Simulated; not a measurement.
# Atoms in TiS

TiS (space group P6̄m2, No. 187); a = 3.268 Å and c = 3.219 Å. Cell and atoms were relaxed with PBE.

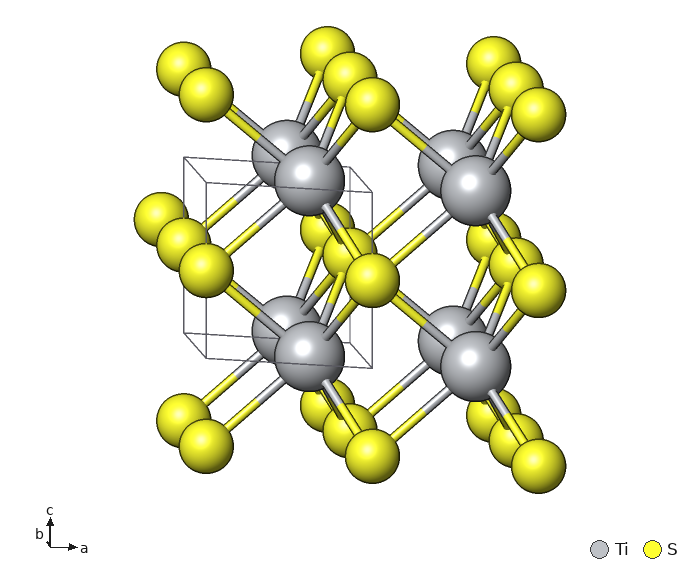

Thin lines mark the conventional cell. Atoms beyond the cell are drawn where they complete the neighbours of those inside.

Each Ti has six S neighbours, 2.48 Å away, at the corners of a trigonal prism. The TiS₆ trigonal prisms share faces, edges and corners with one another. Each S is bound to six Ti. Taken together, the bonds run through the whole crystal in three dimensions.

With 1 formula unit in a cell of 29.8 Å³ the density is 4.46 g/cm³. The run says nothing on whether this crystal structure is the stable one.

The run (cell relaxation, PBE, TiS, 2 atoms, k-mesh 14×14×12, cutoff 420 eV) took 15 s on 1 thread of Arm Neoverse V2, shared host.
